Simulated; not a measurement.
Molecular dynamics of C₄H₆O₂ (part 1 of 2)

The run: molecular dynamics of C₄H₆O₂. Method and program: UKS PBE-d4/6-31G*.

The geometry comes from this level: PBE0-D4/def2-TZVP. Figures and captions count atoms from 1; the log counts them from 0 in places.

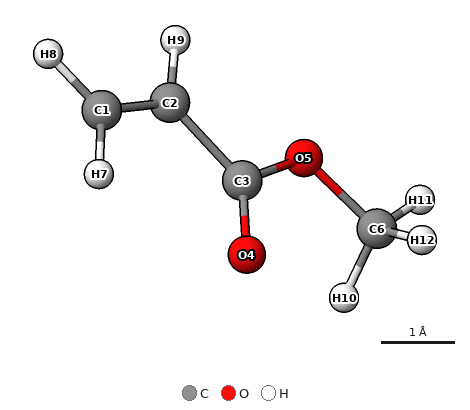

**Figure 1.** The input geometry (ball-and-stick view, seen at a tilt; atoms are numbered from 1 in the order of the input).

## The input
```yaml
crystal:
  periodic: [false, false, false]
  atoms:
    - {symbol: C, position_ang: [-2.188370, 1.173537, 0.033189]}
    - {symbol: C, position_ang: [-0.897966, 1.068648, 0.317397]}
    - {symbol: C, position_ang: [-0.132344, -0.126521, -0.095919]}
    - {symbol: O, position_ang: [-0.573055, -1.071647, -0.696448]}
    - {symbol: O, position_ang: [1.147594, -0.025727, 0.290734]}
    - {symbol: C, position_ang: [1.973022, -1.129838, -0.060321]}
    - {symbol: H, position_ang: [-2.692477, 0.379405, -0.506643]}
    - {symbol: H, position_ang: [-2.765582, 2.041429, 0.327697]}
    - {symbol: H, position_ang: [-0.356094, 1.838216, 0.854593]}
    - {symbol: H, position_ang: [1.998269, -1.261171, -1.143101]}
    - {symbol: H, position_ang: [2.964859, -0.893264, 0.318322]}
    - {symbol: H, position_ang: [1.599146, -2.048365, 0.394499]}
basis:
  gaussian: {orbitals: "6-31G*"}
magnetization: {spin_polarized: true, initial_magnetization: 0}
hamiltonian: {xc: {name: PBE}, dispersion: d4}
md: {timestep: 1 fs, n_steps: 30, ensemble: nvt_nose_hoover, temperature: 500, initial_velocities: maxwell_boltzmann, seed: 646}
```

Run on 4 threads of Arm Neoverse V2, 23 GiB of memory available, shared host.

Launched with:
```bash
dft run in.yaml --threads 4 --pin off --events-out ev --progress --plain --max-ram 10444MiB
```

## What the program printed
```
Functional definition: PBE
  name "PBE"
  cite "Perdew, Burke & Ernzerhof, Phys. Rev. Lett. 77, 3865 (1996) doi:10.1103/PhysRevLett.77.3865"
  parent pbe
  parameter kappa = 0.804
  parameter beta = 0.06672455060314922
  exchange = pbe_x(kappa = kappa, mu = beta*pi^2/3)
  correlation = pbe_c(beta = beta)
1194 factors; their error is unknown
mean field evaluation 1: about -8320.5006 eV, gradient 4.6e1 eV
mean field evaluation 2: about -8306.1281 eV, gradient 7.7e1 eV
mean field evaluation 4: about -8329.3987 eV, gradient 5.5e0 eV
mean field evaluation 8: about -8329.5055 eV, gradient 3.3e-1 eV
mean field evaluation 16: about -8329.4164 eV, gradient 1.9e-3 eV
mean field -8329.41641752 eV, -306.1004074625 hartree, gradient 4.3e-5 eV, S^2 0.000000; 0 other end points of the search recorded, 0 dependent functions left out
the calculation of the forces begins
reference -8329.41644014 eV, -306.1004082939 hartree; 23, 23 occupied and 79, 79 virtual orbitals, 1194 factors
md step     0: t =     0.00 fs  T =   500.0 K  F+E_penalty+E_count = -8329.63555669 eV  E_kin = 0.646300 eV  conserved = -8328.98925670 eV  (33 SCF iters)
these checks for a lower state are left out or cut short: starts, cluster_reference, orbital_swaps, neighbouring_geometries, increment
1194 factors; their error is unknown
mean field -8329.35467215 eV, -306.0981383622 hartree, gradient 2.5e-5 eV, S^2 0.000000; 0 other end points of the search recorded, 0 dependent functions left out
the calculation of the forces begins
reference -8329.35469489 eV, -306.0981391979 hartree; 23, 23 occupied and 79, 79 virtual orbitals, 1194 factors
md step     1: t =     1.00 fs  T =   454.7 K  F+E_penalty+E_count = -8329.57383636 eV  E_kin = 0.587714 eV  conserved = -8328.98612385 eV  (35 SCF iters, 3 dispersion substeps)
[... from here on the SCF iterations and repeated set-up lines of each step are left out, up to the last step ...]
md step     2: t =     2.00 fs  T =   365.5 K  F+E_penalty+E_count = -8329.45173844 eV  E_kin = 0.472450 eV  conserved = -8328.97930107 eV  (35 SCF iters, 3 dispersion substeps)
md step     3: t =     3.00 fs  T =   299.8 K  F+E_penalty+E_count = -8329.36641812 eV  E_kin = 0.387474 eV  conserved = -8328.97898850 eV  (35 SCF iters, 3 dispersion substeps)
md step     4: t =     4.00 fs  T =   266.7 K  F+E_penalty+E_count = -8329.32710756 eV  E_kin = 0.344732 eV  conserved = -8328.98247610 eV  (36 SCF iters, 3 dispersion substeps)
md step     5: t =     5.00 fs  T =   232.6 K  F+E_penalty+E_count = -8329.28369885 eV  E_kin = 0.300719 eV  conserved = -8328.98315918 eV  (34 SCF iters, 3 dispersion substeps)
md step     6: t =     6.00 fs  T =   184.3 K  F+E_penalty+E_count = -8329.21965846 eV  E_kin = 0.238229 eV  conserved = -8328.98170344 eV  (36 SCF iters, 3 dispersion substeps)
md step     7: t =     7.00 fs  T =   136.1 K  F+E_penalty+E_count = -8329.15495924 eV  E_kin = 0.175904 eV  conserved = -8328.97942783 eV  (37 SCF iters, 3 dispersion substeps)
md step     8: t =     8.00 fs  T =   115.6 K  F+E_penalty+E_count = -8329.12611318 eV  E_kin = 0.149485 eV  conserved = -8328.97710249 eV  (37 SCF iters, 3 dispersion substeps)
md step     9: t =     9.00 fs  T =   146.9 K  F+E_penalty+E_count = -8329.16720129 eV  E_kin = 0.189896 eV  conserved = -8328.97791264 eV  (36 SCF iters, 3 dispersion substeps)
md step    10: t =    10.00 fs  T =   217.0 K  F+E_penalty+E_count = -8329.26305219 eV  E_kin = 0.280486 eV  conserved = -8328.98339058 eV  (36 SCF iters, 3 dispersion substeps)
md step    11: t =    11.00 fs  T =   269.3 K  F+E_penalty+E_count = -8329.33445111 eV  E_kin = 0.348113 eV  conserved = -8328.98748780 eV  (36 SCF iters, 3 dispersion substeps)
md step    12: t =    12.00 fs  T =   267.2 K  F+E_penalty+E_count = -8329.32745606 eV  E_kin = 0.345403 eV  conserved = -8328.98359437 eV  (35 SCF iters, 3 dispersion substeps)
md step    13: t =    13.00 fs  T =   250.5 K  F+E_penalty+E_count = -8329.29968566 eV  E_kin = 0.323815 eV  conserved = -8328.97782155 eV  (35 SCF iters, 3 dispersion substeps)
md step    14: t =    14.00 fs  T =   274.3 K  F+E_penalty+E_count = -8329.33199572 eV  E_kin = 0.354596 eV  conserved = -8328.97979997 eV  (36 SCF iters, 3 dispersion substeps)
md step    15: t =    15.00 fs  T =   324.8 K  F+E_penalty+E_count = -8329.40099393 eV  E_kin = 0.419860 eV  conserved = -8328.98408208 eV  (36 SCF iters, 3 dispersion substeps)
md step    16: t =    16.00 fs  T =   356.4 K  F+E_penalty+E_count = -8329.44209165 eV  E_kin = 0.460702 eV  conserved = -8328.98499372 eV  (36 SCF iters, 3 dispersion substeps)
md step    17: t =    17.00 fs  T =   352.2 K  F+E_penalty+E_count = -8329.43464583 eV  E_kin = 0.455303 eV  conserved = -8328.98365564 eV  (36 SCF iters, 3 dispersion substeps)
md step    18: t =    18.00 fs  T =   325.9 K  F+E_penalty+E_count = -8329.39727022 eV  E_kin = 0.421275 eV  conserved = -8328.98101452 eV  (35 SCF iters, 3 dispersion substeps)
md step    19: t =    19.00 fs  T =   307.1 K  F+E_penalty+E_count = -8329.37007722 eV  E_kin = 0.396986 eV  conserved = -8328.97879888 eV  (35 SCF iters, 3 dispersion substeps)
md step    20: t =    20.00 fs  T =   316.8 K  F+E_penalty+E_count = -8329.38355420 eV  E_kin = 0.409511 eV  conserved = -8328.98046225 eV  (36 SCF iters, 3 dispersion substeps)
md step    21: t =    21.00 fs  T =   334.9 K  F+E_penalty+E_count = -8329.41103420 eV  E_kin = 0.432838 eV  conserved = -8328.98539006 eV  (37 SCF iters, 3 dispersion substeps)
md step    22: t =    22.00 fs  T =   312.3 K  F+E_penalty+E_count = -8329.38262617 eV  E_kin = 0.403643 eV  conserved = -8328.98697563 eV  (36 SCF iters, 3 dispersion substeps)
md step    23: t =    23.00 fs  T =   239.4 K  F+E_penalty+E_count = -8329.28157846 eV  E_kin = 0.309406 eV  conserved = -8328.98087406 eV  (36 SCF iters, 3 dispersion substeps)
md step    24: t =    24.00 fs  T =   180.3 K  F+E_penalty+E_count = -8329.19875542 eV  E_kin = 0.233074 eV  conserved = -8328.97495175 eV  (36 SCF iters, 3 dispersion substeps)
md step    25: t =    25.00 fs  T =   192.0 K  F+E_penalty+E_count = -8329.21705988 eV  E_kin = 0.248232 eV  conserved = -8328.97863461 eV  (37 SCF iters, 3 dispersion substeps)
md step    26: t =    26.00 fs  T =   242.5 K  F+E_penalty+E_count = -8329.28723479 eV  E_kin = 0.313394 eV  conserved = -8328.98430969 eV  (37 SCF iters, 3 dispersion substeps)
md step    27: t =    27.00 fs  T =   270.1 K  F+E_penalty+E_count = -8329.32269530 eV  E_kin = 0.349194 eV  conserved = -8328.98478715 eV  (37 SCF iters, 3 dispersion substeps)
md step    28: t =    28.00 fs  T =   262.1 K  F+E_penalty+E_count = -8329.30838784 eV  E_kin = 0.338855 eV  conserved = -8328.98170119 eV  (37 SCF iters, 3 dispersion substeps)
md step    29: t =    29.00 fs  T =   250.3 K  F+E_penalty+E_count = -8329.28848323 eV  E_kin = 0.323513 eV  conserved = -8328.97802118 eV  (36 SCF iters, 3 dispersion substeps)
these checks for a lower state are left out or cut short: starts, cluster_reference, orbital_swaps, neighbouring_geometries, increment
1194 factors; their error is unknown
mean field -8329.10125029 eV, -306.0888252805 hartree, gradient 2.6e-5 eV, S^2 0.000000; 0 other end points of the search recorded, 0 dependent functions left out
the calculation of the forces begins
reference -8329.10127298 eV, -306.0888261144 hartree; 23, 23 occupied and 79, 79 virtual orbitals, 1194 factors
1194 factors; their error is unknown
mean field evaluation 256: about -8324.6507 eV, gradient 3.3e1 eV
mean field -8329.10125029 eV, -306.0888252805 hartree, gradient 2.9e-5 eV, S^2 0.000000; 1 other end points of the search recorded, 0 dependent functions left out
the calculation of the forces begins
reference -8329.10127298 eV, -306.0888261144 hartree; 23, 23 occupied and 79, 79 virtual orbitals, 1194 factors
md step    30: t =    30.00 fs  T =   274.1 K  F+E_penalty+E_count = -8329.31755766 eV  E_kin = 0.354312 eV  conserved = -8328.97723573 eV  (36 SCF iters, 3 dispersion substeps)
```

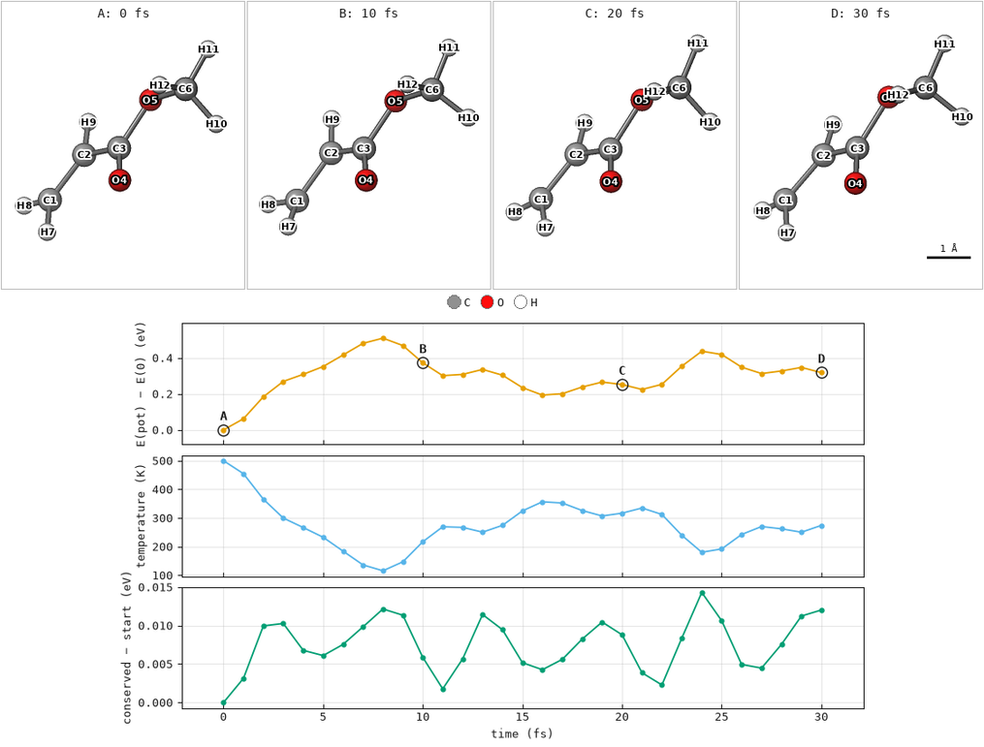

**Figure 2.** Frames of the molecular dynamics (ball-and-stick, seen at a tilt) above the curves, on which the letters mark them. The trajectory kept here has 31 frames over 30 fs. The temperature starts at 500 K, ranges from 116 to 500 K and averages 284 K over the second half. The potential energy ends 0.318 eV above its first value. The conserved quantity stays within 0.014 eV. After an unweighted best fit of the last frame on the first, the root-mean-square displacement is 0.13 Å, and H10 has moved furthest (0.25 Å).

```
Total energy: -8329.31758036 eV, -306.0967752638 hartree
Atom 0 at    -2.233737     1.176197     0.065912 Å, force     2.556624    -0.262278    -0.433228 eV/Å
Atom 1 at    -0.876500     1.081722     0.288131 Å, force    -1.769123    -0.138564    -0.373469 eV/Å
Atom 2 at    -0.129219    -0.135151    -0.101817 Å, force    -1.026101    -1.223100    -0.809711 eV/Å
Atom 3 at    -0.657418    -1.103185    -0.716946 Å, force     1.896134     1.726680     1.347210 eV/Å
Atom 4 at     1.194118    -0.007388     0.334371 Å, force    -0.768694    -0.682240    -0.769118 eV/Å
Atom 5 at     2.026150    -1.123747    -0.062032 Å, force    -0.338593    -1.316296     1.370697 eV/Å
Atom 6 at    -2.668878     0.404386    -0.545516 Å, force    -0.473824    -0.705441    -0.001122 eV/Å
Atom 7 at    -2.822865     2.055214     0.230760 Å, force    -0.275970     0.704680     0.439433 eV/Å
Atom 8 at    -0.274469     1.869212     0.704596 Å, force     0.167034     0.563642     0.534277 eV/Å
Atom 9 at     2.238423    -1.082545    -1.120406 Å, force    -0.214387    -0.114878    -0.854272 eV/Å
Atom 10 at     3.027609    -1.021231     0.441909 Å, force    -0.939501    -0.056555     0.092627 eV/Å
Atom 11 at     1.463376    -2.116509     0.216240 Å, force     1.186402     1.504351    -0.543323 eV/Å
Dipole moment:     0.197663     0.235846     0.095466 e Å
```

## Trajectory as extended XYZ (Å, eV, eV/Å), 31 frames, from step=0 to step=30
```
12
Properties=species:S:1:pos:R:3:forces:R:3 step=0 time_fs=0.0 energy=-8329.63556 temperature=500.0
C    -2.1884    1.1735    0.0332   -0.6381   0.0882  -0.1215
C    -0.8980    1.0686    0.3174    0.6812  -0.0402   0.1575
C    -0.1323   -0.1265   -0.0959   -0.0965   1.0147   0.4966
O    -0.5731   -1.0716   -0.6964   -0.7856  -1.5603  -1.0069
O     1.1476   -0.0257    0.2907    0.7731   0.6401   0.5304
C     1.9730   -1.1298   -0.0603    0.0641  -0.1079  -0.0385
H    -2.6925    0.3794   -0.5066   -0.1917  -0.2638  -0.1859
H    -2.7656    2.0414    0.3277   -0.2372   0.2884   0.0860
H    -0.3561    1.8382    0.8546    0.1927   0.2880   0.1982
H     1.9983   -1.2612   -1.1431    0.0146  -0.0807  -0.3870
H     2.9649   -0.8933    0.3183    0.3453   0.0833   0.1325
H     1.5991   -2.0484    0.3945   -0.1219  -0.3499   0.1386
12
Properties=species:S:1:pos:R:3:forces:R:3 step=1 time_fs=1.0 energy=-8329.57384 temperature=454.7
C    -2.1905    1.1721    0.0269   -0.2593  -0.0554   0.1378
C    -0.8869    1.0742    0.3207   -0.2246   0.1603   0.0505
C    -0.1386   -0.1264   -0.0978    0.4066   1.3715   0.8317
O    -0.5683   -1.0707   -0.6939   -1.1673  -1.9593  -1.3168
O     1.1424   -0.0313    0.2886    0.7302   0.7757   0.4983
C     1.9687   -1.1312   -0.0596    0.4914   0.9096  -1.2438
H    -2.7052    0.3441   -0.4874    0.0972   0.2740   0.0243
H    -2.7613    2.0481    0.3483   -0.1378  -0.0494  -0.1071
H    -0.3586    1.8518    0.8794    0.0875   0.0070  -0.0559
H     2.0410   -1.2603   -1.1623   -0.1746  -0.0085   0.2697
H     2.9412   -0.8671    0.3232    0.7211   0.0627   0.2940
H     1.6157   -2.0206    0.3864   -0.5702  -1.4883   0.6174
12
Properties=species:S:1:pos:R:3:forces:R:3 step=2 time_fs=2.0 energy=-8329.45174 temperature=365.5
C    -2.1927    1.1706    0.0207    0.0950  -0.1350   0.4498
C    -0.8760    1.0798    0.3241   -1.0620   0.3603  -0.0317
C    -0.1445   -0.1251   -0.0989    0.8185   1.5265   1.0359
O    -0.5643   -1.0710   -0.6921   -1.4518  -2.1683  -1.5044
O     1.1377   -0.0363    0.2867    0.6873   0.8928   0.4624
C     1.9648   -1.1319   -0.0600    0.9801   1.5689  -1.9931
H    -2.7169    0.3114   -0.4678    0.3453   0.7395   0.1651
H    -2.7582    2.0542    0.3679   -0.0392  -0.3698  -0.2984
H    -0.3604    1.8655    0.9037   -0.0158  -0.2695  -0.3100
H     2.0820   -1.2596   -1.1788   -0.3820   0.0427   0.7911
H     2.9244   -0.8404    0.3308    0.8351  -0.0248   0.3503
H     1.6269   -2.0070    0.3842   -0.8106  -2.1633   0.8829
12
Properties=species:S:1:pos:R:3:forces:R:3 step=3 time_fs=3.0 energy=-8329.36642 temperature=299.8
C    -2.1950    1.1689    0.0148    0.4832  -0.1359   0.8012
C    -0.8660    1.0858    0.3274   -1.8125   0.4761  -0.1318
C    -0.1497   -0.1226   -0.0993    1.0939   1.4333   1.0726
O    -0.5611   -1.0726   -0.6912   -1.6136  -2.1351  -1.5372
O     1.1335   -0.0408    0.2852    0.6596   0.9920   0.4272
C     1.9617   -1.1313   -0.0619    1.3260   1.3893  -1.9071
H    -2.7254    0.2859   -0.4467    0.4955   1.0261   0.1951
H    -2.7556    2.0569    0.3846    0.0128  -0.5839  -0.4482
H    -0.3622    1.8766    0.9250   -0.0736  -0.4615  -0.5043
H     2.1194   -1.2584   -1.1879   -0.5721   0.0701   1.0602
H     2.9156   -0.8139    0.3418    0.6695  -0.1973   0.2886
H     1.6302   -2.0142    0.3905   -0.6687  -1.8733   0.6837
12
Properties=species:S:1:pos:R:3:forces:R:3 step=4 time_fs=4.0 energy=-8329.32711 temperature=266.7
C    -2.1968    1.1672    0.0096    0.9214  -0.0616   1.1562
C    -0.8574    1.0921    0.3306   -2.4544   0.4577  -0.2784
C    -0.1541   -0.1190   -0.0987    1.2184   1.0943   0.9392
O    -0.5589   -1.0755   -0.6912   -1.6501  -1.8545  -1.4124
O     1.1296   -0.0448    0.2839    0.6567   1.0721   0.3970
C     1.9596   -1.1295   -0.0653    1.4961   0.5707  -1.1136
H    -2.7291    0.2701   -0.4238    0.5263   1.0870   0.1136
H    -2.7529    2.0539    0.3971   -0.0031  -0.6452  -0.5296
H    -0.3648    1.8833    0.9414   -0.0669  -0.5241  -0.6012
H     2.1513   -1.2566   -1.1867   -0.7138   0.0761   1.0495
H     2.9133   -0.7892    0.3556    0.3340  -0.4238   0.1467
H     1.6272   -2.0393    0.4033   -0.2649  -0.8488   0.1329
12
Properties=species:S:1:pos:R:3:forces:R:3 step=5 time_fs=5.0 energy=-8329.28370 temperature=232.6
C    -2.1979    1.1654    0.0054    1.4002   0.0852   1.4805
C    -0.8508    1.0988    0.3336   -2.9642   0.2882  -0.4817
C    -0.1575   -0.1145   -0.0975    1.2062   0.5613   0.6670
O    -0.5577   -1.0795   -0.6921   -1.5801  -1.3704  -1.1572
O     1.1261   -0.0480    0.2828    0.6809   1.1311   0.3754
C     1.9588   -1.1273   -0.0697    1.5634  -0.2978  -0.0100
H    -2.7278    0.2647   -0.3997    0.4362   0.9105  -0.0635
H    -2.7501    2.0448    0.4044   -0.0891  -0.5425  -0.5301
H    -0.3680    1.8849    0.9521    0.0046  -0.4454  -0.5868
H     2.1764   -1.2540   -1.1755   -0.7827   0.0603   0.7646
H     2.9141   -0.7687    0.3708   -0.0198  -0.6449  -0.0171
H     1.6217   -2.0725    0.4174    0.1443   0.2645  -0.4411
12
Properties=species:S:1:pos:R:3:forces:R:3 step=6 time_fs=6.0 energy=-8329.21966 temperature=184.3
C    -2.1978    1.1637    0.0023    1.8840   0.2992   1.7464
C    -0.8466    1.1057    0.3363   -3.3149  -0.0167  -0.7298
C    -0.1599   -0.1095   -0.0956    1.0895  -0.0809   0.3092
O    -0.5574   -1.0843   -0.6937   -1.4348  -0.7610  -0.8188
O     1.1230   -0.0506    0.2820    0.7255   1.1710   0.3649
C     1.9592   -1.1254   -0.0740    1.5382  -0.8781   1.1192
H    -2.7223    0.2681   -0.3762    0.2411   0.5190  -0.3092
H    -2.7483    2.0304    0.4067   -0.2324  -0.2960  -0.4533
H    -0.3712    1.8823    0.9573    0.1266  -0.2444  -0.4714
H     2.1939   -1.2509   -1.1570   -0.7632   0.0235   0.2346
H     2.9147   -0.7543    0.3858   -0.2774  -0.8069  -0.1542
H     1.6175   -2.1032    0.4272    0.4177   1.0715  -0.8377
12
Properties=species:S:1:pos:R:3:forces:R:3 step=7 time_fs=7.0 energy=-8329.15496 temperature=136.1
C    -2.1963    1.1623    0.0006    2.2850   0.5474   1.9267
C    -0.8450    1.1126    0.3383   -3.4670  -0.4029  -0.9809
C    -0.1615   -0.1046   -0.0936    0.9062  -0.7400  -0.0762
O    -0.5581   -1.0896   -0.6957   -1.2477  -0.1135  -0.4488
O     1.1203   -0.0525    0.2813    0.7788   1.1965   0.3672
C     1.9608   -1.1242   -0.0775    1.3950  -1.1396   2.1063
H    -2.7144    0.2764   -0.3557   -0.0091  -0.0009  -0.5773
H    -2.7486    2.0132    0.4047   -0.4016   0.0373  -0.3225
H    -0.3731    1.8774    0.9578    0.2685   0.0249  -0.2946
H     2.2042   -1.2475   -1.1363   -0.6617  -0.0236  -0.4435
H     2.9127   -0.7476    0.3994   -0.3818  -0.8788  -0.2358
H     1.6173   -2.1237    0.4291    0.5354   1.4933  -1.0205
12
Properties=species:S:1:pos:R:3:forces:R:3 step=8 time_fs=8.0 energy=-8329.12611 temperature=115.6
C    -2.1929    1.1612    0.0005    2.4393   0.7488   1.9906
C    -0.8462    1.1192    0.3395   -3.3622  -0.7782  -1.1607
C    -0.1623   -0.1003   -0.0916    0.6899  -1.3379  -0.4398
O    -0.5594   -1.0949   -0.6981   -1.0468   0.4967  -0.0916
O     1.1182   -0.0537    0.2809    0.8299   1.2103   0.3842
C     1.9636   -1.1238   -0.0792    1.1546  -1.1511   2.7347
H    -2.7067    0.2847   -0.3408   -0.2173  -0.4731  -0.7965
H    -2.7528    1.9964    0.3996   -0.5418   0.3592  -0.1841
H    -0.3725    1.8727    0.9556    0.3815   0.2738  -0.1260
H     2.2082   -1.2444   -1.1198   -0.5236  -0.0552  -1.0538
H     2.9070   -0.7493    0.4107   -0.3158  -0.8490  -0.2486
H     1.6222   -2.1298    0.4212    0.5123   1.5558  -1.0084
```

The run behind this (12 atoms in its input) took 49 s of wall time on 4 threads of Arm Neoverse V2. The machine was shared, so the time is rough. The program was a development build.
